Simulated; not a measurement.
**Charge state −1 of Bi_Cl in SrCl2 (Fm-3m)**

Wanted: the geometry of Bi_Cl at charge −1 in SrCl2 (Fm-3m), and the states that it brings. We take a cell of 48 host atoms with 1 Cl taken out and 1 Bi put in.

Program: an electronic-structure code. Level of theory: plane-wave PAW DFT, PBE; relaxation and single points of a defect supercell at fixed charge in a uniform background. Results are calculated unless marked as measured.

### Step 1. Starting point

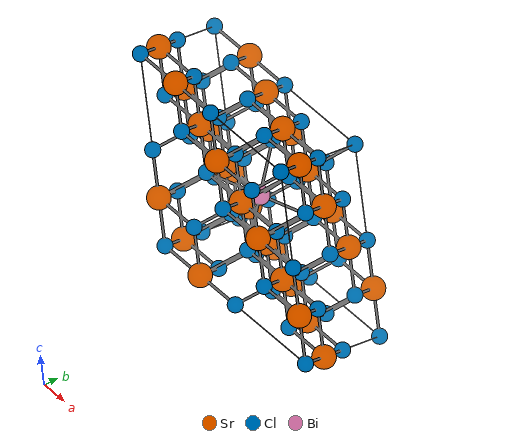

The cell as given, slightly off an axis (strontium orange, chlorine blue, bismuth pink). Some periodic images of atoms are drawn too.

The cell holds 48 atoms: 16 Sr, 31 Cl and 1 Bi. Cell: a = 12.192 Å, b = 12.192 Å, c = 12.192 Å, α = 109.5°, β = 109.5°, γ = 109.5°. It derives from SrCl2 (space group Fm-3m). Nearest the centre at fractional (0.500, 0.500, 0.250): Bi27 at 0.00 Å, Sr10 at 3.05 Å, Sr7 at 3.05 Å, Sr16 at 3.05 Å, Sr11 at 3.05 Å, Cl42 at 3.52 Å, Cl38 at 3.52 Å, Cl39 at 3.52 Å. The cell carries charge −1.

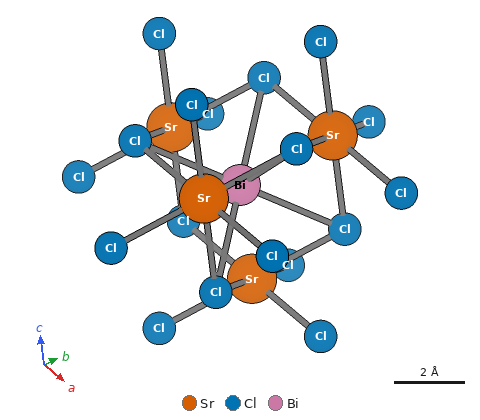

The atoms within 5 Å of the centre.

The host's dielectric constants go in as inputs: 2.88 for the electrons alone, 8.52 with the ions, computed on the host (DFPT, PBE).

The cell's shortest repeat is 12.2 Å.

The total moment is held at 1 μB.

### Step 2. Relaxing the atoms, PBE

Random displacements of about 0.05 Å break the site symmetry at the start, so that the relaxation can reach a distorted minimum if there is one. Forces are taken at the zone centre alone. The cell holds 1 electron more than the neutral one, with a uniform background that keeps it neutral on the whole. The electron count is odd, so at least one spin is unpaired; this run locks the moment at 1 μB.

File qm1_M1.relax/input.yaml:

```yaml
crystal:
  lattice:
    - [-7.03877267, 7.03877267, 7.03877267]
    - [7.03877267, -7.03877267, 7.03877267]
    - [7.03877267, 7.03877267, -7.03877267]
  atoms:
    - { symbol: Sr, position: [0.0, 0.0, 0.0] }
    - { symbol: Sr, position: [0.0, 0.25, 0.75] }
    - { symbol: Sr, position: [0.0, 0.5, 0.5] }
    - { symbol: Sr, position: [0.0, 0.75, 0.25] }
    - { symbol: Sr, position: [0.25, 0.0, 0.75] }
    - { symbol: Sr, position: [0.25, 0.25, 0.5] }
    - { symbol: Sr, position: [0.25, 0.5, 0.25] }
    - { symbol: Sr, position: [0.25, 0.75, 0.0] }
    - { symbol: Sr, position: [0.5, 0.0, 0.5] }
    - { symbol: Sr, position: [0.5, 0.25, 0.25] }
    - { symbol: Sr, position: [0.5, 0.5, 0.0] }
    - { symbol: Sr, position: [0.5, 0.75, 0.75] }
    - { symbol: Sr, position: [0.75, 0.0, 0.25] }
    - { symbol: Sr, position: [0.75, 0.25, 0.0] }
    - { symbol: Sr, position: [0.75, 0.5, 0.75] }
    - { symbol: Sr, position: [0.75, 0.75, 0.5] }
    - { symbol: Cl, position: [0.0, 0.0, 0.25] }
    - { symbol: Cl, position: [0.0, 0.25, 0.0] }
    - { symbol: Cl, position: [0.0, 0.5, 0.75] }
    - { symbol: Cl, position: [0.0, 0.75, 0.5] }
    - { symbol: Cl, position: [0.25, 0.0, 0.0] }
    - { symbol: Cl, position: [0.25, 0.25, 0.75] }
    - { symbol: Cl, position: [0.25, 0.5, 0.5] }
    - { symbol: Cl, position: [0.25, 0.75, 0.25] }
    - { symbol: Cl, position: [0.5, 0.0, 0.75] }
    - { symbol: Cl, position: [0.5, 0.25, 0.5] }
    - { symbol: Cl, position: [0.5, 0.5, 0.25] }
    - { symbol: Cl, position: [0.5, 0.75, 0.0] }
    - { symbol: Cl, position: [0.75, 0.0, 0.5] }
    - { symbol: Cl, position: [0.75, 0.25, 0.25] }
    - { symbol: Cl, position: [0.75, 0.5, 0.0] }
    - { symbol: Cl, position: [0.75, 0.75, 0.75] }
    - { symbol: Cl, position: [0.0, 0.0, 0.75] }
    - { symbol: Cl, position: [0.0, 0.25, 0.5] }
    - { symbol: Cl, position: [0.0, 0.5, 0.25] }
    - { symbol: Cl, position: [0.0, 0.75, 0.0] }
    - { symbol: Cl, position: [0.25, 0.0, 0.5] }
    - { symbol: Cl, position: [0.25, 0.25, 0.25] }
    - { symbol: Cl, position: [0.25, 0.5, 0.0] }
    - { symbol: Cl, position: [0.25, 0.75, 0.75] }
    - { symbol: Cl, position: [0.5, 0.0, 0.25] }
    - { symbol: Cl, position: [0.5, 0.25, 0.0] }
    - { symbol: Cl, position: [0.5, 0.5, 0.75] }
    - { symbol: Cl, position: [0.5, 0.75, 0.5] }
    - { symbol: Cl, position: [0.75, 0.0, 0.0] }
    - { symbol: Cl, position: [0.75, 0.25, 0.75] }
    - { symbol: Cl, position: [0.75, 0.5, 0.5] }
    - { symbol: Cl, position: [0.75, 0.75, 0.25] }
  supercell: [1, 1, 1]
  defects: [{ substitution: { at: 26, symbol: Bi } }]
total_charge: -1
basis:
  ecutwfc: 420
  xc_grid: 2
hamiltonian:
  xc: pbe
kpoints:
  mp_grid: { grid: [1, 1, 1] }
magnetization:
  spin_polarized: true
  initial_magnetization: 1
  spin_locking: { lock_magnetization: hard }
scf:
  occupations: { method: fixed }
  max_iter: 100
output:
  forces: true
  charged_corrections: { epsilon: 2.88, static_epsilon: 8.52 }
relax:
  f_tol: 0.02
  max_steps: 80
  random_displacement: { amplitude: 0.05, seed: 3161 }
checkpoint:
  write: "../qm1_M1.relax.run"
  compress: false
  write_wavefunctions: true
  write_every: 100000
```

Run with:

```console
> dft run input.yaml --threads 4 --pin off --max-ram 6594MiB --backend cpu --events-out ev --progress --plain --runs-dir out
```

Numbers of over 12 decimals in the logs are rounded to 6 here.

What it wrote:

```text
[... repeated set-up lines and file paths are left out, and long positions are rounded to six places ...]
Engine: dft, aarch64-unknown-linux-gnu
Pseudopotentials: kind: paw
Pseudopotential: Sr, paw, valence charge 10, recommended cutoff 420 eV (normal), Sr.paw
Pseudopotential: Cl, paw, valence charge 7, recommended cutoff 420 eV (normal), Cl.paw
Pseudopotential: Bi, paw, valence charge 15, recommended cutoff 420 eV (normal), Bi.paw
Functional definition: PBE
  parameter kappa = 0.804
  parameter beta = 0.066725
  exchange = pbe_x(kappa = kappa, mu = beta*pi^2/3)
  correlation = pbe_c(beta = beta)
Crystal: 48 atoms, lattice volume = 1394.925 Å³
Basis set: ecut = 420 eV, 27211 PW (Γ), exchange–correlation on 180×180×180 points (8 copies of the dense FFT grid, shifted against one another)
Bands: 245, of which v1, the nominal top of the filled ones, is band 197 counted from 1 (196 counted from 0)
Symmetry: 1 space group operations
k-points: 1
Non-local potential: Sr, projectors of the file, l = 0: 3, l = 1: 2, l = 2: 2
Non-local potential: Cl, projectors of the file, l = 0: 2, l = 1: 2, l = 2: 2
Non-local potential: Bi, projectors of the file, l = 0: 2, l = 1: 2, l = 2: 2, l = 3: 2
PAW form: soft (Blöchl's): semilocal exchange-correlation on the pseudo side does not see the compensation charge
PAW one-centre angular grid: Sr, 110 points (default); XC on 64 Gauss nodes
PAW one-centre angular grid: Cl, 110 points (default); XC on 64 Gauss nodes
PAW one-centre angular grid: Bi, 590 points (default); XC on 64 Gauss nodes
Initial density: superposition of atomic densities (chi_scale 0.1, normalization cell, long waves kept (reshape's long-wave potential 0.32 eV rms))
Starting moments: Σ|m| = 1 μB on 48 of 48 sites
Initial wavefunctions: pseudopotential atomic-orbital guess
Functional: x = pbe(κ = 0.804, μ = 0.219515), c = pbe(β = 0.066725)
SCF iter   1: F=—  HF=-102700.578796 eV  |F-HF|=—  |Δ(HF+E_count)|=         —  Δρ=2.26e-2 (↑2.16e-2 ↓2.26e-2)  dr2=7.91e1  dr2_m=2.09e-2  M=1.000 μB ∫|m|=1.028 μB  β_m=0.30  ethr=3.10e-3  ⟨swp⟩=10.0  Hψ=1860  notcnv=0  defer=92
preconditioner: auto → Resta (q_TF=auto, 2.209 Å⁻¹)  ε∞=3.6  [insulator: Δε(μ)=0.013 eV  Ē_g=9.792 eV  n_scr=248 (ndim 8)  ℏωp=15.9 eV  f_vac=0.016  ε∞_Penn≈3.6]
spin=Collinear: Resta preconditioning applied to the charge; magnetization (m = ρ↑ − ρ↓) channel mixes plain (no charge-response kernel on spin).
SCF iter   2: F=—  HF=-102684.865770 eV  |F-HF|=—  |Δ(HF+E_count)|=    1.57e1  Δρ=1.34e-2 (↑1.34e-2 ↓1.32e-2)  dr2=2.67e1  dr2_m=5.72e-2  M=1.000 μB ∫|m|=1.061 μB  β_m=0.50  ethr=3.10e-3  ⟨swp⟩=7.0  Hψ=911  notcnv=0  defer=88
SCF iter   3: F=—  HF=-102676.204386 eV  |F-HF|=—  |Δ(HF+E_count)|=    8.66e0  Δρ=6.43e-3 (↑4.16e-3 ↓6.43e-3)  dr2=3.47e0  dr2_m=7.30e-2  M=1.000 μB ∫|m|=1.085 μB  β_m=0.56  ethr=3.10e-3  ⟨swp⟩=5.5  Hψ=908  notcnv=0  defer=91
SCF iter   4: F=—  HF=-102675.548423 eV  |F-HF|=—  |Δ(HF+E_count)|=   6.56e-1  Δρ=3.43e-3 (↑2.35e-3 ↓3.43e-3)  dr2=7.82e-1  dr2_m=2.13e-2  M=1.000 μB ∫|m|=1.101 μB  β_m=0.75  ethr=8.84e-4  ⟨swp⟩=3.5  Hψ=867  notcnv=0  defer=92
SCF iter   5: F=—  HF=-102675.556845 eV  |F-HF|=—  |Δ(HF+E_count)|=   8.42e-3  Δρ=8.13e-4 (↑8.13e-4 ↓7.99e-4)  dr2=5.97e-2  dr2_m=4.86e-4  M=1.000 μB ∫|m|=1.094 μB  β_m=0.79  ethr=1.99e-4  ⟨swp⟩=4.5  Hψ=907  notcnv=0  defer=93
SCF iter   6: F=—  HF=-102675.594776 eV  |F-HF|=—  |Δ(HF+E_count)|=   3.79e-2  Δρ=4.60e-4 (↑2.83e-4 ↓4.60e-4)  dr2=1.17e-2  dr2_m=4.21e-4  M=1.000 μB ∫|m|=1.098 μB  β_m=0.89  ethr=1.52e-5  ⟨swp⟩=4.0  Hψ=834  notcnv=0  defer=93
SCF iter   7: F=—  HF=-102675.609247 eV  |F-HF|=—  |Δ(HF+E_count)|=   1.45e-2  Δρ=2.47e-4 (↑1.04e-4 ↓2.47e-4)  dr2=2.48e-3  dr2_m=1.89e-4  M=1.000 μB ∫|m|=1.096 μB  β_m=0.95  ethr=2.97e-6  ⟨swp⟩=3.5  Hψ=775  notcnv=0  defer=93
SCF iter   8: F=—  HF=-102675.614063 eV  |F-HF|=—  |Δ(HF+E_count)|=   4.82e-3  Δρ=2.32e-4 (↑3.43e-5 ↓2.32e-4)  dr2=1.59e-3  dr2_m=1.83e-4  M=1.000 μB ∫|m|=1.095 μB  β_m=0.97  ethr=6.30e-7  ⟨swp⟩=3.5  Hψ=913  notcnv=0  defer=93
SCF iter   9: F=—  HF=-102675.614485 eV  |F-HF|=—  |Δ(HF+E_count)|=   4.22e-4  Δρ=1.26e-4 (↑2.90e-5 ↓1.26e-4)  dr2=4.77e-4  dr2_m=5.59e-5  M=1.000 μB ∫|m|=1.094 μB  β_m=0.99  ethr=4.05e-7  ⟨swp⟩=3.0  Hψ=921  notcnv=0  defer=93
SCF iter  10: F=—  HF=-102675.614768 eV  |F-HF|=—  |Δ(HF+E_count)|=   2.82e-4  Δρ=7.26e-5 (↑1.97e-5 ↓7.26e-5)  dr2=1.77e-4  dr2_m=1.70e-5  M=1.000 μB ∫|m|=1.096 μB  β_m=0.99  ethr=1.21e-7  ⟨swp⟩=4.0  Hψ=1055  notcnv=0  defer=93
SCF iter  11: F=—  HF=-102675.614887 eV  |F-HF|=—  |Δ(HF+E_count)|=   1.19e-4  Δρ=4.19e-5 (↑1.28e-5 ↓4.19e-5)  dr2=6.20e-5  dr2_m=5.89e-6  M=1.000 μB ∫|m|=1.097 μB  β_m=1.00  ethr=4.50e-8  ⟨swp⟩=4.0  Hψ=1143  notcnv=0  defer=93
SCF iter  12: F=—  HF=-102675.614901 eV  |F-HF|=—  |Δ(HF+E_count)|=   1.41e-5  Δρ=2.34e-5 (↑6.14e-6 ↓2.34e-5)  dr2=1.77e-5  dr2_m=1.79e-6  M=1.000 μB ∫|m|=1.096 μB  β_m=1.00  ethr=1.58e-8  ⟨swp⟩=3.5  Hψ=862  notcnv=0  defer=93
SCF iter  13: F=—  HF=-102675.614909 eV  |F-HF|=—  |Δ(HF+E_count)|=   8.24e-6  Δρ=9.72e-6 (↑3.78e-6 ↓9.72e-6)  dr2=3.21e-6  dr2_m=3.33e-7  M=1.000 μB ∫|m|=1.096 μB  β_m=1.00  ethr=2.54e-9  ⟨swp⟩=7.5  Hψ=1942  notcnv=0
SCF iter  14: F=—  HF=-102675.614911 eV  |F-HF|=—  |Δ(HF+E_count)|=   1.91e-6  Δρ=8.00e-6 (↑1.51e-6 ↓8.00e-6)  dr2=1.99e-6  dr2_m=2.12e-7  M=1.000 μB ∫|m|=1.096 μB  β_m=1.00  ethr=8.17e-10  ⟨swp⟩=5.0  Hψ=1459  notcnv=0
SCF iter  15: F=—  HF=-102675.614912 eV  |F-HF|=—  |Δ(HF+E_count)|=   5.02e-7  Δρ=3.53e-6 (↑8.96e-7 ↓3.53e-6)  dr2=3.82e-7  dr2_m=4.35e-8  M=1.000 μB ∫|m|=1.096 μB  β_m=1.00  ethr=5.06e-10  ⟨swp⟩=5.0  Hψ=1446  notcnv=0
SCF iter  16: F=-102675.614912 eV  HF=-102675.614912 eV  |F-HF|=1.79e-9  |Δ(HF+E_count)|=   1.38e-7  Δρ=9.66e-7 (↑4.65e-7 ↓9.66e-7)  dr2=3.87e-8  dr2_m=2.54e-9  M=1.000 μB ∫|m|=1.096 μB  ethr=9.73e-11  ⟨swp⟩=4.5  Hψ=1345  notcnv=0
SCF 1 converged in 16 iterations: F = -102675.614912 eV  dr2 = 3.87e-8
  greatest PAW one-centre occupation: 0.987 electrons in one spin orbital (limit 2), on the Sr atom at site 15 (counted from 0), in its partial waves of l = 0
relax step   1: F+E_penalty+E_count = -102675.61491193 eV  Δ(F+E_penalty+E_count) = +0.000e0 eV  max|allowed force component| = 8.034e-1 eV/Å  Δτ_max = 0.0000 Å  (16 SCF iters, dr2 threshold 1.00e-5 eV, accepted)
[... the SCF cycles and remarks between the steps are left out from here to the last step ...]
relax step   2: F+E_penalty+E_count = -102676.25714883 eV  Δ(F+E_penalty+E_count) = -6.422e-1 eV  max|allowed force component| = 3.478e-1 eV/Å  Δτ_max = 0.1961 Å  (8 SCF iters, dr2 threshold 4.03e-5 eV, accepted)
relax step   3: F+E_penalty+E_count = -102676.33227540 eV  Δ(F+E_penalty+E_count) = -7.513e-2 eV  max|allowed force component| = 9.647e-2 eV/Å  Δτ_max = 0.0553 Å  (8 SCF iters, dr2 threshold 7.56e-6 eV, accepted)
relax step   4: F+E_penalty+E_count = -102676.35906392 eV  Δ(F+E_penalty+E_count) = -2.679e-2 eV  max|allowed force component| = 5.708e-2 eV/Å  Δτ_max = 0.0534 Å  (8 SCF iters, dr2 threshold 7.16e-7 eV, accepted)
relax step   5: F+E_penalty+E_count = -102676.36489021 eV  Δ(F+E_penalty+E_count) = -5.826e-3 eV  max|allowed force component| = 7.946e-2 eV/Å  Δτ_max = 0.0479 Å  (8 SCF iters, accepted)
relax step   6: F+E_penalty+E_count = -102676.36693974 eV  Δ(F+E_penalty+E_count) = -2.050e-3 eV  max|allowed force component| = 4.417e-2 eV/Å  Δτ_max = 0.0414 Å  (6 SCF iters, dr2 threshold 2.21e-6 eV, accepted)
relax step   7: F+E_penalty+E_count = -102676.36990936 eV  Δ(F+E_penalty+E_count) = -2.970e-3 eV  max|allowed force component| = 7.437e-3 eV/Å  Δτ_max = 0.0205 Å  (6 SCF iters, dr2 threshold 6.03e-7 eV, accepted)
iter 1 solved again at ethr=8.44e-12 eV; its pass at ethr=3.10e-3 eV (dr2=3.32e-8 eV) is discarded
SCF iter   1: F=—  HF=-102676.369909 eV  |F-HF|=—  |Δ(HF+E_count)|=         —  Δρ=7.18e-7 (↑6.12e-7 ↓7.18e-7)  dr2=3.31e-8  dr2_m=6.46e-10  M=1.000 μB ∫|m|=1.096 μB  β_m=0.30  ethr=8.44e-12  ⟨swp⟩=1.0  Hψ=1260  notcnv=0  defer=88
iter 2 did not close the SCF: its close was put off for a magnetic moment that had not settled (scf_convergence_deferred on its scf_iter line)
SCF iter   2: F=-102676.369909 eV  HF=-102676.369909 eV  |F-HF|=2.27e-8  |Δ(HF+E_count)|=   1.16e-8  Δρ=5.60e-7 (↑4.41e-7 ↓5.60e-7)  dr2=2.00e-8  dr2_m=5.40e-10  M=1.000 μB ∫|m|=1.096 μB  β_m=0.65  ethr=8.41e-12  ⟨swp⟩=2.5  Hψ=956  notcnv=0
SCF iter   3: F=-102676.369909 eV  HF=-102676.369909 eV  |F-HF|=1.92e-9  |Δ(HF+E_count)|=   2.70e-8  Δρ=2.12e-7 (↑9.78e-8 ↓2.12e-7)  dr2=1.97e-9  dr2_m=1.55e-10  M=1.000 μB ∫|m|=1.096 μB  ethr=5.08e-12  ⟨swp⟩=1.5  Hψ=1263  notcnv=0
SCF 8 converged in 3 iterations: F = -102676.369909 eV  dr2 = 1.97e-9
relax step   8: F+E_penalty+E_count = -102676.36990937 eV  Δ(F+E_penalty+E_count) = -1.065e-8 eV  max|allowed force component| = 7.435e-3 eV/Å  Δτ_max = 0.0000 Å  (3 SCF iters, accepted)
NSCF: frozen V_eff on 1 k-points
the band table was solved once a step of the walk had ended and its energy, with any forces and stress, was formed, with the checks that follow a solve (2591 applications of the Hamiltonian). They found nothing against the state; [...]
SCF converged after 3 iterations
Magnetization: 1.0000 μB (197.0000 up, 196.0000 down)
Absolute magnetization: 1.1028 μB (∫|ρ↑−ρ↓|, with the PAW one-centre terms)
Spin contamination: 0.0043 ħ² per cell (⟨S²⟩ above its minimum at these occupations)
Per-site moments (μB) at R_I (Å): [(-2.1754820739085847e-5, 1.200258), (-1.44175729390623e-5, 1.200737), (-1.962358909965958e-5, 1.202344), [... 45 left out ...]
Free energy (F): -102676.369909 eV
Harris-Foulkes:  -102676.369909 eV  (|F-HF|=1.92e-9)
Internal energy: -102676.369909 eV  (E = F + TS)
E sigma→0 (E₀):  -102676.369909 eV
Fermi energy:    6.347175 (↑ 6.135282, ↓ 6.347175) eV
--- Per-component energies (eV) ---
  E_band       = -2500.244630
  E_kinetic    = 9251.554442
  E_local      = -20669.308072  (includes V_loc(G=0)·N_el)
  E_nonlocal   = 4670.920740
  E_hartree    = 5823.456418
  E_xc         = -6275.430998
  E_vxc        = -6558.572670  (∫ρ·V_xc dr)
  E_paw        = -74218.107915  (= ΣΔE_a)
  E_vpaw       = -841.754250  (= ΣTr[D̂ρ^β])
  E_aug_tail   = 0.002330  (compensation charges beyond the density's cutoff)
  E_ewald      = -21259.456854
  E_smearing   = -0.000000  (= −TS)
  E_closure    = 0.000000  (closes the sum)
  E_deformation_potential = -11.433058  (in the stress; not in F)
  Σ components = -102676.369909   (vs F -102676.369909, Δ=0.00e0)
--- Forces (eV/Å), atoms counted from 1 ---
  atom   1  Sr    -0.00546836    -0.00404304    -0.00333577
  atom   2  Sr    -0.00230216     0.00031726    -0.00084441
  [... 4 atoms left out ...]
  atom   7  Sr    -0.00614417     0.00015329     0.00060388
  [... 2 atoms left out ...]
  atom  10  Sr    -0.00001860    -0.00352909    -0.00646750
  atom  11  Sr     0.00475063     0.00004394    -0.00181420
  [... 4 atoms left out ...]
  atom  16  Sr    -0.00179247    -0.00230162     0.00743514
  [... 10 atoms left out ...]
  atom  27  Bi    -0.00072921     0.00291337     0.00001610
  [... 10 atoms left out ...]
  atom  38  Cl     0.00073660     0.00190690     0.00130342
  atom  39  Cl    -0.00026974     0.00272358     0.00085609
  [... 2 atoms left out ...]
  atom  42  Cl     0.00051625    -0.00050651     0.00244131
  [... 1 atom left out ...]
  atom  44  Cl     0.00323377    -0.00040078    -0.00173978
  [... 2 atoms left out ...]
  atom  47  Cl     0.00082413     0.00250707     0.00147266
  [... 1 atom left out ...]
  max |Σ_I F_I| component: 2.84e-5 eV/Å
--- Charged-cell corrections in eV (Makov–Payne, q = -1.000 e, ε = 8.520) ---
  F (periodic)     = -102676.369909  (uncorrected; the corrections below are reported, never added to it)
  E_corr1          = +0.218457  (monopole, q²α_M/2εL)
  F Makov-Payne    = -102676.151453  (F + E_corr1; no measured alignment; for a localised charge, not one spread in a band: unchecked)
  no potential alignment in this run, which stands beside a crystal: run the host's input off dft write-host-input, and read the two finished runs by dft place-levels (neither reads a slab, a wire or a sheet, whose cell leaves a vacuum)
--- Band table (eV) ---
  k-point 0 ↑: bands = ["-29.9718", "-29.9705", "-29.9695", "-29.9689", [... 237 left out ...] "10.3884", "10.5648", "10.5719", "10.5725"]
  k-point 0 ↓: bands = ["-29.9712", "-29.9699", "-29.9688", "-29.9682", [... 237 left out ...] "10.4013", "10.5829", "10.5832", "10.5840"]
--- Relaxed structure (8 steps of the walk, 8 accepted, 0 SCFs on fresh bases) ---
  F+E_penalty+E_count = -102676.36990937 eV   max|allowed force component| = 7.435e-3 eV/Å
  atoms:
    - { symbol: Sr, position: [0.001171, 0.000544, 0.002250] }
    - { symbol: Sr, position: [0.000812, 0.252122, 0.750044] }
    [... 4 atoms left out ...]
    - { symbol: Sr, position: [0.233536, 0.491642, 0.241440] }
    [... 2 atoms left out ...]
    - { symbol: Sr, position: [0.500607, 0.242225, 0.258233] }
    - { symbol: Sr, position: [0.500058, 0.508149, -0.008712] }
    [... 4 atoms left out ...]
    - { symbol: Sr, position: [0.766009, 0.757426, 0.507876] }
    [... 10 atoms left out ...]
    - { symbol: Bi, position: [0.499677, 0.499778, 0.249157] }
    [... 10 atoms left out ...]
    - { symbol: Cl, position: [0.234499, 0.234740, 0.249681] }
    - { symbol: Cl, position: [0.234282, 0.499825, -0.015932] }
    [... 2 atoms left out ...]
    - { symbol: Cl, position: [0.499939, 0.246295, -0.003707] }
    [... 1 atom left out ...]
    - { symbol: Cl, position: [0.500106, 0.753055, 0.502841] }
    [... 2 atoms left out ...]
    - { symbol: Cl, position: [0.764986, 0.499459, 0.514726] }
    [... 1 atom left out ...]
```

It took 2.1 min on 4 threads of Arm Neoverse V2, shared host; peak memory 2.4 GiB.

[end of part 1 of 2]

[Logs are printed without paths, hosts, clocks, repeated set-up lines and the standing remarks that a program may print on its own settings, such as how far it seeks lower states.]

[Hosts, paths, dates, database ids (printed as entryN), source tags and the programs' standing remarks are cut or masked in the printed files.]

[A defect's name tells the site on which it was built; relaxed atoms can leave that site.]

[For some hosts the program warned that the k-mesh of the response run may be too coarse for force constants and the static dielectric constant; such warnings are not shown here.]
